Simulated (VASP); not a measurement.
# Mg2BrCl3: accuracy against cost in the precision settings and speed settings

Aim: find what the precision settings and speed settings change for Mg2BrCl3, and what they cost. The atoms are off their equilibrium sites, so that forces can be compared too. The series runs use PBE, on a cell relaxed with PBE. The precision settings tried: PREC = Low; PREC = Medium; PREC = Normal; PREC = Single; PREC = Accurate; LREAL = Auto; ADDGRID = .TRUE.; LASPH = .TRUE.. The speed settings tried: KPAR = 1, NCORE = 1; KPAR = 1, NCORE = 2; KPAR = 1, NCORE = 8; KPAR = 2, NCORE = 1; KPAR = 2, NCORE = 4; KPAR = 8, NCORE = 1; LREAL = Auto; NSIM = 1; NSIM = 8; ALGO = Fast; ISYM = 0; PREC = Normal; LPLANE = .FALSE.. The cell is invented: it takes the structure of a Materials Project entry for MgCl2 (space group 2 there), with some of its atoms replaced by other elements, volume scaled by an estimate. It may not be a known or stable phase.

Main program and level: VASP 6.6.1; PBE; plane waves and PAW (Br, Cl, Mg); invented cell.

## Step 1: Set-up

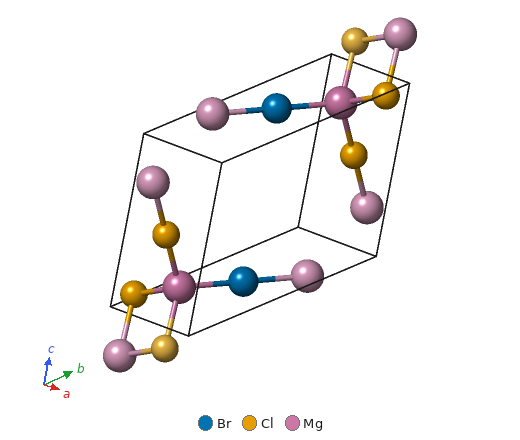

Start, viewed slightly off an axis; bromine blue, chlorine orange, magnesium pink. Some periodic images of atoms are drawn too.

## Step 2: Rough relaxation of the start cell

The start is only an estimate, so a cheap relaxation brings it near a minimum before any careful run. PBE, the usual starting point, adds the gradient of the density.

File INCAR:

```
SYSTEM = Mg2BrCl3
PREC = Normal
ENCUT = 400
EDIFF = 1E-05
NELM = 60
ISMEAR = -1
SIGMA = 0.05
LREAL = .FALSE.
ALGO = Fast
GGA = PE
NBANDS = 22
LORBIT = 11
LWAVE = .FALSE.
LCHARG = .FALSE.
KPAR = 2
NCORE = 4
IBRION = 2
NSW = 40
ISIF = 3
EDIFFG = -0.04
```

File POSCAR:

```
Mg2BrCl3
1.0
    6.8800610000      0.0000000000      0.0000000000
    1.5693470000      7.0022400000      0.0000000000
    2.9396430000      2.4833380000      6.1073430000
Br Cl Mg
1 3 2
Direct
    0.5000000000      0.5000000000      0.0000000000
    0.7799170000      0.9839450000      0.8979440000
    0.2200830000      0.0160550000      0.1020560000
    0.5000000000      0.0000000000      0.5000000000
    0.4991440000      0.8660200000      0.8636450000
    0.5008560000      0.1339800000      0.1363550000
```

File KPOINTS:

```
Automatic mesh
0
Gamma
3 3 3
0 0 0
```

PAW data sets: Br, Cl and Mg (PBE family, release 64).

On the command line:

```
mpirun -np 8 vasp_std
```

Log:

```text
[banner, memory and clock lines left out]
running    8 mpi-ranks, on    1 nodes
 distrk:  each k-point on    4 cores,    2 groups
 distr:  one band on    4 cores,    1 groups

 POSCAR found type information on POSCAR BrClMg
 POSCAR found :  3 types and       6 ions
 LDA part: xc-table for (Slater+PW92), standard interpolation
 POSCAR, INCAR and KPOINTS ok, starting setup
 FFT: planning ... GRIDC
 FFT: planning ... GRID_SOFT
 FFT: planning ... GRID
 WAVECAR not read
 entering main loop
       N       E                     dE             d eps       ncg     rms          rms(c)
DAV:   1     0.212923588713E+03    0.21292E+03   -0.99203E+03   616   0.898E+02
DAV:   2     0.965411151227E+01   -0.20327E+03   -0.19456E+03   904   0.190E+02
DAV:   3    -0.202252332731E+02   -0.29879E+02   -0.29768E+02   772   0.832E+01
DAV:   4    -0.208549190168E+02   -0.62969E+00   -0.62920E+00   754   0.152E+01
DAV:   5    -0.208680363104E+02   -0.13117E-01   -0.13115E-01   766   0.221E+00    0.529E+00
RMM:   6    -0.199862309987E+02    0.88181E+00   -0.15414E+00   616   0.515E+00    0.361E+00
RMM:   7    -0.199184831338E+02    0.67748E-01   -0.10664E+00   616   0.411E+00    0.242E+00
RMM:   8    -0.199529874852E+02   -0.34504E-01   -0.21731E-01   616   0.226E+00    0.138E+00
RMM:   9    -0.199290578183E+02    0.23930E-01   -0.43165E-02   616   0.975E-01    0.427E-01
RMM:  10    -0.199297438368E+02   -0.68602E-03   -0.21748E-02   616   0.655E-01    0.103E-01
RMM:  11    -0.199297700474E+02   -0.26211E-04   -0.15269E-03   616   0.214E-01    0.223E-02
RMM:  12    -0.199298172262E+02   -0.47179E-04   -0.49043E-04   628   0.987E-02    0.331E-02
RMM:  13    -0.199298139440E+02    0.32821E-05   -0.81461E-05   585   0.499E-02
   1 F= -.19929814E+02 E0= -.19929814E+02  d E =-.199298E+02
 curvature:   0.00 expect dE= 0.000E+00 dE for cont linesearch  0.000E+00
 trial: gam= 0.00000 g(F)=  0.103E+00 g(S)=  0.126E+00 ort = 0.000E+00 (trialstep = 0.100E+01)
 search vector abs. value=  0.229E+00
 bond charge predicted
       N       E                     dE             d eps       ncg     rms          rms(c)
DAV:   1    -0.201424535833E+02   -0.21264E+00   -0.10250E+01   670   0.174E+01    0.201E+00
RMM:   2    -0.200841714268E+02    0.58282E-01   -0.32965E-01   616   0.360E+00    0.995E-01
RMM:   3    -0.200470107100E+02    0.37161E-01   -0.65704E-02   616   0.156E+00    0.365E-01
RMM:   4    -0.200427485510E+02    0.42622E-02   -0.29923E-02   616   0.103E+00    0.160E-01
RMM:   5    -0.200428266432E+02   -0.78092E-04   -0.27118E-03   616   0.356E-01    0.543E-02
RMM:   6    -0.200427974920E+02    0.29151E-04   -0.98009E-04   616   0.188E-01    0.340E-02
RMM:   7    -0.200428615561E+02   -0.64064E-04   -0.62299E-04   616   0.131E-01    0.583E-02
RMM:   8    -0.200427887974E+02    0.72759E-04   -0.17414E-04   616   0.731E-02    0.924E-03
RMM:   9    -0.200427913954E+02   -0.25979E-05   -0.41524E-05   542   0.384E-02
   2 F= -.20042791E+02 E0= -.20042791E+02  d E =-.112977E+00
[...]
3 F= -.20042907E+02 E0= -.20042907E+02  d E =-.113094E+00
 curvature:  -0.50 expect dE=-0.959E-03 dE for cont linesearch -0.380E-08
 trial: gam= 0.00852 g(F)=  0.115E-02 g(S)=  0.761E-03 ort =-0.416E-04 (trialstep = 0.101E+01)
 search vector abs. value=  0.192E-02
 bond charge predicted
       N       E                     dE             d eps       ncg     rms          rms(c)
DAV:   1    -0.200453347229E+02   -0.24250E-02   -0.14618E-01   742   0.199E+00    0.330E-01
RMM:   2    -0.200441342413E+02    0.12005E-02   -0.74496E-03   616   0.528E-01    0.106E-01
RMM:   3    -0.200438689449E+02    0.26530E-03   -0.23985E-03   616   0.265E-01    0.633E-02
RMM:   4    -0.200438562770E+02    0.12668E-04   -0.29996E-04   616   0.105E-01    0.394E-02
RMM:   5    -0.200438426644E+02    0.13613E-04   -0.10183E-04   616   0.596E-02    0.162E-02
RMM:   6    -0.200438449768E+02   -0.23124E-05   -0.32938E-05   475   0.310E-02
   4 F= -.20043845E+02 E0= -.20043845E+02  d E =-.937506E-03
 trial-energy change:   -0.000938  1 .order   -0.000950   -0.001922    0.000022
 step:   0.9958(harm=  0.9958)  dis= 0.00349  next Energy=   -20.043857 (dE=-0.950E-03)
 reached required accuracy - stopping structural energy minimisation
```

Elapsed: 14 s, on 8 MPI ranks of AMD EPYC 7R43, shared host; peak memory 1.1 GiB.

Lines that name or quote the potential files are left out of all logs, and their timing lines are given in words.

OUTCAR, selected parts (step 2):

```text
ion  position               nearest neighbor table
   1  0.500  0.500  0.000-   5 2.38   6 2.38
   2  0.780  0.984  0.898-   6 2.41   5 2.41
   3  0.220  0.016  0.102-   5 2.41   6 2.41
   4  0.500  0.000  0.500-   5 2.38   6 2.38
   5  0.499  0.866  0.864-   4 2.38   1 2.38   3 2.41   2 2.41   6 3.29
   6  0.501  0.134  0.136-   4 2.38   1 2.38   2 2.41   3 2.41   5 3.29

  LATTYP: Found a triclinic cell.
 ALAT       =     6.8800610000
 B/A-ratio  =     3.1839712670
 C/A-ratio  =     1.1163742055
 COS(alpha) =     0.0098619779
 COS(beta)  =     0.5130269883
 COS(gamma) =     0.8248940859

 Subroutine GETGRP returns: Found  2 space group operations
 (whereof  2 operations were pure point group operations)

The static configuration has the point symmetry S_2 .

 Found     14 irreducible k-points:

   k-points           NKPTS =     14   k-points in BZ     NKDIM =     14   number of bands    NBANDS=     22

   dimension x,y,z NGX =    36 NGY =   36 NGZ =   36
   dimension x,y,z NGXF=    72 NGYF=   72 NGZF=   72

   ENCUT  =  400.0 eV  29.40 Ry    5.42 a.u.  11.22 11.70 11.77*2*pi/ulx,y,z

   NELECT =      32.0000    total number of electrons

 k-points in reciprocal lattice and weights: Automatic mesh
   0.00000000  0.00000000  0.00000000       0.037
   0.33333333 -0.00000000  0.00000000       0.074
   0.00000000  0.33333333  0.00000000       0.074
   0.33333333  0.33333333 -0.00000000       0.074
  -0.33333333  0.33333333 -0.00000000       0.074
   0.00000000  0.00000000  0.33333333       0.074
   0.33333333 -0.00000000  0.33333333       0.074
  -0.33333333  0.00000000  0.33333333       0.074
   0.00000000  0.33333333  0.33333333       0.074
[...]
0.33333333 -0.33333333  0.33333333       0.074
  -0.33333333 -0.33333333  0.33333333       0.074

 average (electrostatic) potential at core
       1 -67.0809       2 -97.2474       3 -97.2474       4 -97.3333       5 -43.6969
       6 -43.6969

 E-fermi :  -2.7068

 k-point     1 :       0.0000    0.0000    0.0000
  band No.  band energies     occupation
    ...
     12      -4.6495      2.00000
     13      -4.5398      2.00000
     14      -4.5268      2.00000
     15      -4.0743      2.00000
     16      -3.8317      2.00000
     17       0.7622      0.00000
     18       2.9454      0.00000
     19       3.8432      0.00000
     20       3.8909      0.00000
     21       4.1650      0.00000
    ...

 k-point     2 :       0.3333   -0.0000    0.0000
  band No.  band energies     occupation
    ...
     12      -4.6742      2.00000
     13      -4.6508      2.00000
     14      -4.5429      2.00000
     15      -4.0897      2.00000
     16      -3.8276      2.00000
     17       1.1484      0.00000
     18       2.9748      0.00000
     19       3.5854      0.00000
     20       3.7997      0.00000
     21       3.9170      0.00000
    ...

 k-point     3 :       0.0000    0.3333    0.0000
  band No.  band energies     occupation
    ...
     12      -4.5915      2.00000
     13      -4.5860      2.00000
     14      -4.5195      2.00000
     15      -4.0100      2.00000
     16      -3.9732      2.00000
     17       1.4877      0.00000
     18       3.1154      0.00000
     19       3.2550      0.00000
     20       3.7694      0.00000
     21       3.8897      0.00000
    ...

  Total       -0.0374624     -0.0373498     -0.0513089      0.0053909     -0.0624397      0.0004898
  in kB       -0.2021783     -0.2015707     -0.2769060      0.0290940     -0.3369769      0.0026435
  external PRESSURE =      -0.2268850 kB  Pullay stress =       0.0000000 kB

  energy-cutoff  :      400.00
  volume of cell :      296.87
      direct lattice vectors                 reciprocal lattice vectors
     6.825052234  0.012337407 -0.020306197     0.146408367 -0.032876664 -0.057167687
     1.569463194  7.176903755 -0.107929966    -0.000418362  0.138578897 -0.056418068
     2.902553197  2.459297759  6.019214509     0.000486416  0.002373934  0.164930148

 POSITION                                       TOTAL-FORCE (eV/Angst)
 -----------------------------------------------------------------------------------
      4.19726      3.59462     -0.06412         0.000000      0.000000     -0.000000
      9.46382      9.28063      5.28475        -0.000735     -0.012310     -0.019822
      1.83325      0.36791      0.60623         0.000735      0.012310      0.019822
      4.86380      1.23582      2.99945         0.000000      0.000000     -0.000000
      7.27582      8.39317      5.07707         0.002192      0.002615      0.015363
      4.02125      1.25537      0.81391        -0.002192     -0.002615     -0.015363
 -----------------------------------------------------------------------------------
    total drift:                               -0.000000     -0.000000     -0.000000

  FREE ENERGIE OF THE ION-ELECTRON SYSTEM (eV)
  ---------------------------------------------------
  free  energy   TOTEN  =       -20.0438449768 eV

  energy  without entropy=      -20.0438449767  energy(sigma->0) =      -20.04384498

 reached required accuracy - stopping structural energy minimisation

 total charge
# of ion       s       p       d       tot
------------------------------------------
    1        1.594   3.331   0.002   4.928
    2        1.594   3.568   0.000   5.162
    3        1.594   3.568   0.000   5.162
    4        1.584   3.605   0.000   5.188
    5        0.143   0.133   0.044   0.320
    6        0.143   0.133   0.044   0.320
--------------------------------------------------
tot          6.653  14.337   0.090  21.080

[... 3 further parts left out ...]
```

CONTCAR:

```
Mg2BrCl3
   1.00000000000000
     6.8250522343773072    0.0123374072483482   -0.0203061969002102
     1.5694631944202118    7.1769037554147843   -0.1079299663375149
     2.9025531970390142    2.4592977585550360    6.0192145089497124
  Br              Cl              Mg
     1     3     2
Direct
     0.5000000000000000    0.5000000000000000    0.0000000000000000
     0.7783491985024030    0.9839842849049766    0.8982493298441130
     0.2216508014975969    0.0160157150950234    0.1017506701558870
     0.5000000000000000    0.0000000000000000    0.5000000000000000
     0.4990572785529621    0.8736334461256533    0.8608253712771986
     0.5009427214470378    0.1263665538743468    0.1391746287228014
```

The gap is read on the k-mesh alone, so it is an upper bound where the band edges lie off the mesh. The bonds form layers, held to each other by dispersion, which PBE lacks, so the spacing between them is unreliable. This relaxation is a rough one on cheap settings, only to bring the start near its minimum. The run keeps the 2 symmetry operations of its start, so it cannot find a distortion of lower symmetry.

The steps of the relaxation:

```csv
step,energy less that of the first step (eV),largest force (eV/Å),pressure (GPa),volume (Å³)
1,0.0000,0.9916,0.15,294.23
2,-0.1130,0.0746,0.06,296.02
3,-0.1131,0.0945,0.06,296.08
4,-0.1140,0.0233,-0.02,296.87
```

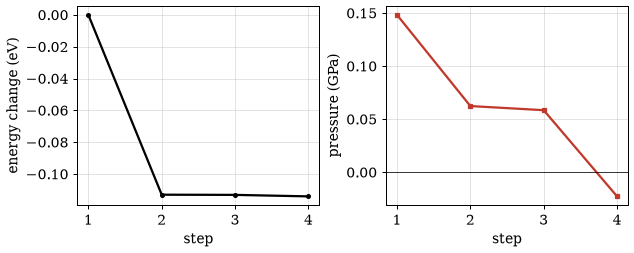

Energy and pressure along the relaxation.

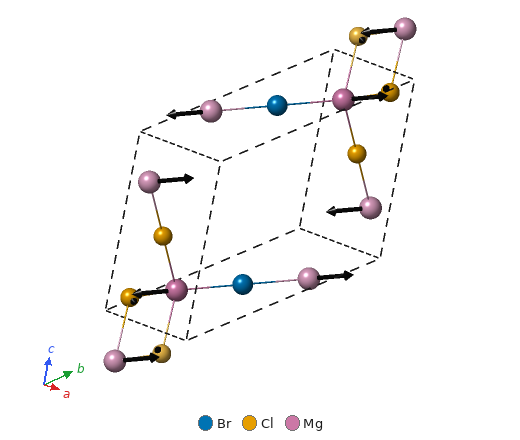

Displacements in the relaxation, exaggerated, measured against the changing cell; the longest in the cell stands for 0.05 Å. Some periodic images of atoms are drawn too.

```csv
cell as run,before,after,change
a (Å),6.880,6.825,-0.8 %
b (Å),7.176,7.347,+2.4 %
c (Å),7.219,7.121,-1.4 %
α (°),64.87,65.67,+1.2 %
β (°),65.97,66.06,+0.1 %
γ (°),77.37,77.56,+0.2 %
volume (Å³/atom),49.04,49.48,+0.9 %
```

The atoms that moved most (Å, as changes of fractional coordinates times the final cell):

```csv
atom,dx,dy,dz,length
Mg5,0.003,0.048,-0.018,0.051
Mg6,-0.003,-0.048,0.018,0.051
Cl3,0.010,-0.001,-0.002,0.010
Cl2,-0.010,0.001,0.002,0.010
```

The relaxed structure:

```xyz
6
Lattice="6.8251 0.0123 -0.0203 1.5695 7.1769 -0.1079 2.9026 2.4593 6.0192" Properties=species:S:1:pos:R:3 pbc="T T T"
Br    4.1973    3.5946   -0.0641
Cl    9.4638    9.2806    5.2847
Cl    1.8333    0.3679    0.6062
Cl    4.8638    1.2358    2.9995
Mg    7.2758    8.3932    5.0771
Mg    4.0212    1.2554    0.8139
```

A gap read on the k-mesh alone can miss the band edges.

This step gave:

```yaml
electrons: 32
bands: 22
irreducible_k_points: 14
symmetry_operations: 2
free_energy_toten: -20.04 eV
fermi_energy: -2.707 eV
pressure: -0.02269 GPa
metallic: no
valence_top_at_k: 0.3333, 0, 0
conduction_bottom_at_k: 0, 0, 0
least_direct_gap_at_k: 0, 0, 0
scf_cycles_over_all_ionic_steps: 32
gap_on_the_k_mesh: 4.590 eV
least_direct_gap_on_the_k_mesh: 4.594 eV
```

It ends with a largest force of 0.023 eV/Å and a pressure of -0.02 GPa.

(Part 1 of 5 ends here.)

[Lines on the potential files, build, host, timing and source positions are cut from VASP's logs without a mark.]

[Logs are printed without paths, hosts, clocks, repeated set-up lines and the standing remarks that a program may print on its own settings, such as how far it seeks lower states.]

[Hosts, paths, dates, database ids (printed as entryN), source tags and the programs' standing remarks are cut or masked in the printed files.]

[A measured line is paired with the nearest computed mode of its activity, which favours agreement.]

[In band tables of VASP the shares of atoms and orbitals are scaled to a sum of 1 inside the atoms' spheres.]
